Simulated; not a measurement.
## Geometry relaxation of CH₄O₂Si

The run: geometry relaxation of CH₄O₂Si, SMILES O=C=O.[SiH4]. Method and program: RKS PBE0-D4/def2-TZVP.

Figures and captions count atoms from 1; the log counts them from 0 in places.

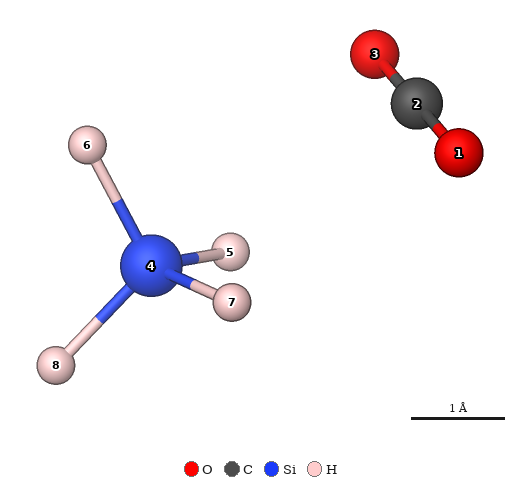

The starting structure (ball-and-stick view, seen at a tilt; atoms are numbered from 1 in the order of the input).

The input:
```yaml
crystal:
  periodic: [false, false, false]
  atoms:
    - {symbol: O, position_ang: [-0.367254, -1.257401, -2.763827]}
    - {symbol: C, position_ang: [-0.286740, -0.172518, -2.324008]}
    - {symbol: O, position_ang: [-0.205943, 0.913575, -1.882390]}
    - {symbol: Si, position_ang: [0.172066, 0.109207, 1.393292]}
    - {symbol: H, position_ang: [-1.020623, 1.017523, 1.312819]}
    - {symbol: H, position_ang: [1.408636, 0.844615, 0.963883]}
    - {symbol: H, position_ang: [-0.040936, -1.078936, 0.494385]}
    - {symbol: H, position_ang: [0.340793, -0.376164, 2.805747]}
basis:
  gaussian: {orbitals: def2-TZVP}
hamiltonian: {xc: pbe0, dispersion: d4}
relax: {f_tol: 0.005, max_steps: 200}
```

Launch command:
```bash
dft run in.yaml --threads 4 --pin off --events-out ev --progress --plain --max-ram 9574MiB
```

Output:
```
Functional definition: PBE0
  name "PBE0"
  cite "Adamo & Barone, J. Chem. Phys. 110, 6158 (1999) doi:10.1063/1.478522"
  cite "Perdew, Burke & Ernzerhof, Phys. Rev. Lett. 77, 3865 (1996) doi:10.1103/PhysRevLett.77.3865"
  parent pbe
  parameter a = 0.25
  parameter kappa = 0.804
  parameter beta = 0.06672455060314922
  exchange = (1 - a)*pbe_x(kappa = kappa, mu = beta*pi^2/3) + a*exact_x
  correlation = pbe_c(beta = beta)
926 factors; their error is unknown
mean field evaluation 1: about -13063.9937 eV, gradient 4.8e1 eV
mean field evaluation 2: about -13059.3830 eV, gradient 7.2e1 eV
mean field evaluation 4: about -13067.4310 eV, gradient 1.1e0 eV
mean field evaluation 8: about -13067.4327 eV, gradient 1.3e-2 eV
mean field evaluation 16: about -13067.4864 eV, gradient 4.7e-5 eV
mean field -13067.48638496 eV, -480.2212671868 hartree, gradient 4.7e-5 eV, S^2 0.000000; 0 other end points of the search recorded, 0 dependent functions left out
the calculation of the forces begins
reference -13067.48641467 eV, -480.2212682788 hartree; 20, 20 occupied and 134, 134 virtual orbitals, 926 factors
relax step   1: F+E_penalty+E_count = -13067.57591197 eV  Δ(F+E_penalty+E_count) = +0.000e0 eV  max|allowed force component| = 1.751e0 eV/Å  Δτ_max = 0.0000 Å  (25 SCF iters, accepted)
these checks for a lower state are left out or cut short: starts, cluster_reference, orbital_swaps, neighbouring_geometries, increment
926 factors; their error is unknown
mean field -13067.53488188 eV, -480.2230494157 hartree, gradient 2.2e-5 eV, S^2 0.000000; 0 other end points of the search recorded, 0 dependent functions left out
the calculation of the forces begins
reference -13067.53491182 eV, -480.2230505163 hartree; 20, 20 occupied and 134, 134 virtual orbitals, 926 factors
relax step   2: F+E_penalty+E_count = -13067.62161581 eV  Δ(F+E_penalty+E_count) = -4.570e-2 eV  max|allowed force component| = 1.340e-1 eV/Å  Δτ_max = 0.0904 Å  (30 SCF iters, accepted)
these checks for a lower state are left out or cut short: starts, cluster_reference, orbital_swaps, neighbouring_geometries, increment
926 factors; their error is unknown
mean field -13067.53506552 eV, -480.2230561644 hartree, gradient 2.2e-5 eV, S^2 0.000000; 0 other end points of the search recorded, 0 dependent functions left out
the calculation of the forces begins
reference -13067.53509540 eV, -480.2230572624 hartree; 20, 20 occupied and 134, 134 virtual orbitals, 926 factors
relax step   3: F+E_penalty+E_count = -13067.62239863 eV  Δ(F+E_penalty+E_count) = -7.828e-4 eV  max|allowed force component| = 1.907e-2 eV/Å  Δτ_max = 0.0191 Å  (31 SCF iters, accepted)
these checks for a lower state are left out or cut short: starts, cluster_reference, orbital_swaps, neighbouring_geometries, increment
926 factors; their error is unknown
mean field evaluation 32: about -13067.5351 eV, gradient 1.2e-1 eV
mean field -13067.53514162 eV, -480.2230589610 hartree, gradient 2.1e-5 eV, S^2 0.000000; 0 other end points of the search recorded, 0 dependent functions left out
the calculation of the forces begins
reference -13067.53517149 eV, -480.2230600589 hartree; 20, 20 occupied and 134, 134 virtual orbitals, 926 factors
relax step   4: F+E_penalty+E_count = -13067.62242844 eV  Δ(F+E_penalty+E_count) = -2.981e-5 eV  max|allowed force component| = 9.081e-3 eV/Å  Δτ_max = 0.0032 Å  (23 SCF iters, accepted)
these checks for a lower state are left out or cut short: starts, cluster_reference, orbital_swaps, neighbouring_geometries, increment
926 factors; their error is unknown
mean field -13067.53519382 eV, -480.2230608794 hartree, gradient 2.2e-5 eV, S^2 0.000000; 0 other end points of the search recorded, 0 dependent functions left out
the calculation of the forces begins
reference -13067.53522368 eV, -480.2230619768 hartree; 20, 20 occupied and 134, 134 virtual orbitals, 926 factors
relax step   5: F+E_penalty+E_count = -13067.62246374 eV  Δ(F+E_penalty+E_count) = -3.530e-5 eV  max|allowed force component| = 9.306e-3 eV/Å  Δτ_max = 0.0052 Å  (31 SCF iters, accepted)
these checks for a lower state are left out or cut short: starts, cluster_reference, orbital_swaps, neighbouring_geometries, increment
926 factors; their error is unknown
mean field -13067.53511156 eV, -480.2230578565 hartree, gradient 1.3e-5 eV, S^2 0.000000; 0 other end points of the search recorded, 0 dependent functions left out
the calculation of the forces begins
reference -13067.53514129 eV, -480.2230589491 hartree; 20, 20 occupied and 134, 134 virtual orbitals, 926 factors
relax step   6: F+E_penalty+E_count = -13067.62254852 eV  Δ(F+E_penalty+E_count) = -8.478e-5 eV  max|allowed force component| = 6.399e-2 eV/Å  Δτ_max = 0.0509 Å  (30 SCF iters, accepted)
these checks for a lower state are left out or cut short: starts, cluster_reference, orbital_swaps, neighbouring_geometries, increment
926 factors; their error is unknown
mean field -13067.53530541 eV, -480.2230649804 hartree, gradient 2.3e-5 eV, S^2 0.000000; 0 other end points of the search recorded, 0 dependent functions left out
the calculation of the forces begins
reference -13067.53533517 eV, -480.2230660741 hartree; 20, 20 occupied and 134, 134 virtual orbitals, 926 factors
relax step   7: F+E_penalty+E_count = -13067.62259891 eV  Δ(F+E_penalty+E_count) = -5.039e-5 eV  max|allowed force component| = 9.807e-3 eV/Å  Δτ_max = 0.0108 Å  (31 SCF iters, accepted)
these checks for a lower state are left out or cut short: starts, cluster_reference, orbital_swaps, neighbouring_geometries, increment
926 factors; their error is unknown
mean field -13067.53529655 eV, -480.2230646546 hartree, gradient 1.3e-5 eV, S^2 0.000000; 0 other end points of the search recorded, 0 dependent functions left out
the calculation of the forces begins
reference -13067.53532630 eV, -480.2230657481 hartree; 20, 20 occupied and 134, 134 virtual orbitals, 926 factors
relax step   8: F+E_penalty+E_count = -13067.62260291 eV  Δ(F+E_penalty+E_count) = -4.000e-6 eV  max|allowed force component| = 6.352e-3 eV/Å  Δτ_max = 0.0025 Å  (23 SCF iters, accepted)
these checks for a lower state are left out or cut short: starts, cluster_reference, orbital_swaps, neighbouring_geometries, increment
926 factors; their error is unknown
mean field evaluation 64: about -13067.4813 eV, gradient 3.9e-1 eV
mean field -13067.53529462 eV, -480.2230645836 hartree, gradient 2.3e-5 eV, S^2 0.000000; 0 other end points of the search recorded, 0 dependent functions left out
the calculation of the forces begins
reference -13067.53532436 eV, -480.2230656767 hartree; 20, 20 occupied and 134, 134 virtual orbitals, 926 factors
relax step   9: F+E_penalty+E_count = -13067.62260439 eV  Δ(F+E_penalty+E_count) = -1.481e-6 eV  max|allowed force component| = 4.165e-3 eV/Å  Δτ_max = 0.0034 Å  (32 SCF iters, accepted)
```

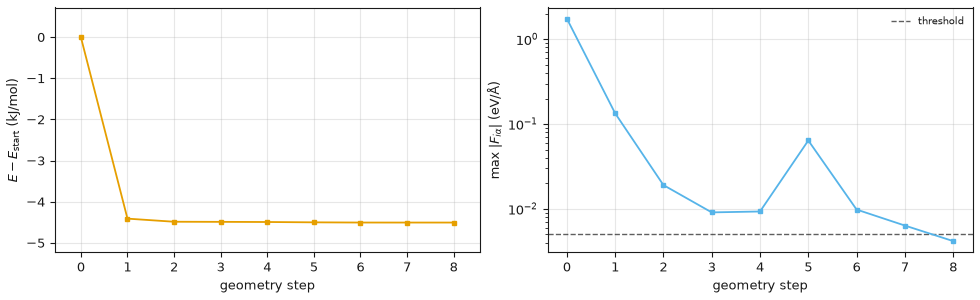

Progress of the relaxation, step by step (the first geometry is step 0 here and step 1 in the log).

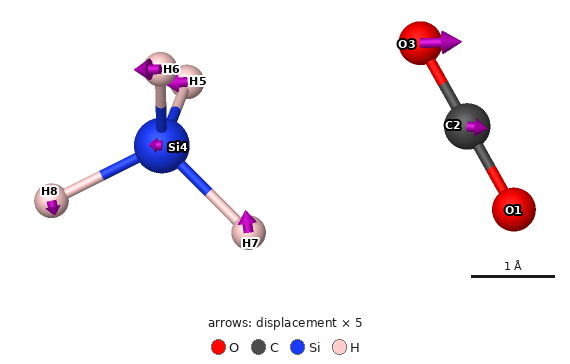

The starting structure with the displacements as pink arrows, magnified 5 times (ball-and-stick view, seen at a tilt). The two geometries are laid on each other by the best rigid fit. After 8 geometry steps the energy has fallen by 4.51 kJ/mol. The largest force component goes from 1.8 to 0.0042 eV/Å. The atom that moves furthest after the best rigid fit is O3 (0.10 Å). By element the largest moves are O 0.10 Å, H 0.07 Å, C 0.05 Å, Si 0.03 Å. Among the contacts that change: Si4–H7 1.505 → 1.487 Å, C2–O3 1.175 → 1.157 Å, Si4–H5 1.501 → 1.484 Å, O1–C2 1.173 → 1.156 Å. (Atoms are counted from 1 in the order of the input.)

```
926 factors; their error is unknown
mean field -13067.53529462 eV, -480.2230645836 hartree, gradient 3.3e-5 eV, S^2 0.000000; 1 other end points of the search recorded, 0 dependent functions left out
the calculation of the forces begins
reference -13067.53532436 eV, -480.2230656767 hartree; 20, 20 occupied and 134, 134 virtual orbitals, 926 factors
Total energy: -13067.62263414 eV, -480.2262742517 hartree
Atom 0 at    -0.373305    -1.270539    -2.761516 Å, force    -0.000076    -0.004165     0.000902 eV/Å
Atom 1 at    -0.295796    -0.184639    -2.372251 Å, force    -0.000442     0.001774    -0.004102 eV/Å
Atom 2 at    -0.218371     0.903081    -1.984632 Å, force     0.000491     0.002406     0.003194 eV/Å
Atom 3 at     0.177685     0.115262     1.424452 Å, force     0.000926     0.001122    -0.000384 eV/Å
Atom 4 at    -0.997149     1.019521     1.366043 Å, force    -0.000294    -0.000529     0.000195 eV/Å
Atom 5 at     1.403058     0.854216     1.032039 Å, force     0.000313     0.000135    -0.000009 eV/Å
Atom 6 at    -0.029853    -1.024328     0.492434 Å, force    -0.000433    -0.000465     0.000057 eV/Å
Atom 7 at     0.333730    -0.412674     2.803332 Å, force    -0.000485    -0.000279     0.000146 eV/Å
Dipole moment:     0.000846     0.016650     0.003385 e Å
```

Trajectory as extended XYZ (Å, eV, eV/Å), 9 frames, from step=1 to step=9:
```
8
Properties=species:S:1:pos:R:3:forces:R:3 step=1 energy=-13067.57591
O    -0.3673   -1.2574   -2.7638    0.1280   1.7402   0.6948
C    -0.2867   -0.1725   -2.3240    0.0027   0.0123   0.0230
O    -0.2059    0.9136   -1.8824   -0.1337  -1.7505  -0.7383
Si    0.1721    0.1092    1.3933    0.0042  -0.0093   0.0285
H    -1.0206    1.0175    1.3128    0.2549  -0.1930   0.0148
H     1.4086    0.8446    0.9639   -0.2645  -0.1557   0.0905
H    -0.0409   -1.0789    0.4944    0.0448   0.2539   0.1885
H     0.3408   -0.3762    2.8057   -0.0364   0.1021  -0.3018
8
Properties=species:S:1:pos:R:3:forces:R:3 step=2 energy=-13067.62162
O    -0.3723   -1.2502   -2.8086    0.0066   0.1025   0.0328
C    -0.2951   -0.1740   -2.3906    0.0039   0.0281   0.0281
O    -0.2176    0.9034   -1.9715   -0.0104  -0.1340  -0.0567
Si    0.1773    0.1097    1.4351   -0.0017  -0.0140  -0.0059
H    -1.0038    1.0099    1.3521    0.0565  -0.0394   0.0071
H     1.4015    0.8386    1.0075   -0.0570  -0.0314   0.0233
H    -0.0339   -1.0655    0.5422    0.0103   0.0617   0.0388
H     0.3439   -0.3721    2.8338   -0.0081   0.0265  -0.0674
8
Properties=species:S:1:pos:R:3:forces:R:3 step=3 energy=-13067.62240
O    -0.3712   -1.2482   -2.8000   -0.0016  -0.0142  -0.0111
C    -0.2936   -0.1752   -2.3769    0.0008  -0.0069   0.0101
O    -0.2158    0.8987   -1.9531    0.0004   0.0191   0.0008
Si    0.1763    0.1095    1.4264    0.0004   0.0042   0.0011
H    -1.0010    1.0088    1.3465    0.0002  -0.0002   0.0002
H     1.3976    0.8380    1.0031    0.0000  -0.0002   0.0007
H    -0.0345   -1.0599    0.5324    0.0004   0.0025   0.0009
H     0.3421   -0.3717    2.8213   -0.0007  -0.0042  -0.0028
8
Properties=species:S:1:pos:R:3:forces:R:3 step=4 energy=-13067.62243
O    -0.3712   -1.2496   -2.8003   -0.0005  -0.0005  -0.0046
C    -0.2939   -0.1763   -2.3777    0.0008  -0.0049   0.0091
O    -0.2163    0.8982   -1.9546   -0.0006   0.0036  -0.0044
Si    0.1765    0.1106    1.4271   -0.0001  -0.0010  -0.0005
H    -1.0007    1.0100    1.3483   -0.0002   0.0016   0.0013
H     1.3983    0.8391    1.0053    0.0010   0.0016   0.0014
H    -0.0343   -1.0572    0.5313   -0.0002   0.0007  -0.0030
H     0.3416   -0.3748    2.8205   -0.0001  -0.0011   0.0007
8
Properties=species:S:1:pos:R:3:forces:R:3 step=5 energy=-13067.62246
O    -0.3713   -1.2520   -2.7957   -0.0004  -0.0013  -0.0034
C    -0.2941   -0.1770   -2.3774    0.0001  -0.0093   0.0043
O    -0.2168    0.8993   -1.9591    0.0000   0.0088  -0.0005
Si    0.1767    0.1109    1.4271   -0.0002  -0.0002  -0.0017
H    -1.0003    1.0109    1.3503   -0.0002   0.0013   0.0013
H     1.3988    0.8406    1.0082    0.0009   0.0013   0.0014
H    -0.0338   -1.0539    0.5275   -0.0002   0.0006  -0.0029
H     0.3408   -0.3789    2.8190    0.0000  -0.0012   0.0015
8
Properties=species:S:1:pos:R:3:forces:R:3 step=6 energy=-13067.62255
O    -0.3719   -1.2721   -2.7572    0.0046   0.0543   0.0265
C    -0.2954   -0.1853   -2.3686   -0.0011   0.0101  -0.0113
O    -0.2191    0.9038   -1.9829   -0.0036  -0.0640  -0.0162
Si    0.1776    0.1156    1.4224    0.0017  -0.0064   0.0034
H    -0.9970    1.0207    1.3662    0.0031  -0.0027  -0.0009
H     1.4037    0.8549    1.0316   -0.0057  -0.0037   0.0011
H    -0.0310   -1.0225    0.4876    0.0022   0.0095   0.0097
H     0.3332   -0.4151    2.8010   -0.0012   0.0029  -0.0123
8
Properties=species:S:1:pos:R:3:forces:R:3 step=7 energy=-13067.62260
O    -0.3722   -1.2686   -2.7655    0.0011   0.0092   0.0077
C    -0.2956   -0.1837   -2.3728   -0.0010   0.0004  -0.0083
O    -0.2190    0.9031   -1.9822   -0.0001  -0.0098   0.0008
Si    0.1776    0.1150    1.4250    0.0004  -0.0034  -0.0019
H    -0.9974    1.0189    1.3644    0.0006  -0.0002   0.0009
H     1.4028    0.8523    1.0289   -0.0008  -0.0001   0.0011
H    -0.0309   -1.0279    0.4969    0.0001   0.0022   0.0003
H     0.3346   -0.4092    2.8053   -0.0003   0.0018  -0.0007
8
Properties=species:S:1:pos:R:3:forces:R:3 step=8 energy=-13067.62260
O    -0.3726   -1.2693   -2.7645    0.0004   0.0010   0.0039
C    -0.2956   -0.1842   -2.3726   -0.0008   0.0010  -0.0064
O    -0.2188    0.9027   -1.9825    0.0003  -0.0021   0.0025
Si    0.1777    0.1151    1.4246   -0.0006  -0.0004   0.0001
H    -0.9972    1.0191    1.3652    0.0002   0.0004  -0.0001
H     1.4030    0.8531    1.0302   -0.0001   0.0001   0.0001
H    -0.0306   -1.0263    0.4950    0.0003   0.0001  -0.0003
H     0.3342   -0.4103    2.8044    0.0003  -0.0001   0.0002
8
Properties=species:S:1:pos:R:3:forces:R:3 step=9 energy=-13067.62260
O    -0.3733   -1.2705   -2.7615   -0.0001  -0.0042   0.0009
C    -0.2958   -0.1846   -2.3723   -0.0004   0.0018  -0.0041
O    -0.2184    0.9031   -1.9846    0.0005   0.0024   0.0032
Si    0.1777    0.1153    1.4245    0.0009   0.0011  -0.0004
H    -0.9971    1.0195    1.3660   -0.0003  -0.0005   0.0002
H     1.4031    0.8542    1.0320    0.0003   0.0001   0.0000
H    -0.0299   -1.0243    0.4924   -0.0004  -0.0005   0.0001
H     0.3337   -0.4127    2.8033   -0.0005  -0.0003   0.0001
```

Summary:

- outcome: converged
- total energy: −13067.6226 eV
- mean-field energy: −13067.5353 eV
- dispersion energy: −0.0873 eV
- SCF solution under orbital rotations: stable
- largest force (length of the vector) at the end: 0.004 eV/Å
- dipole moment: 0.08 D
- hardware: 4 threads of Arm Neoverse V2, 23 GiB of memory available, shared host
- wall time: 12 s (CPU time 41 s)
- peak memory: 0.28 GiB
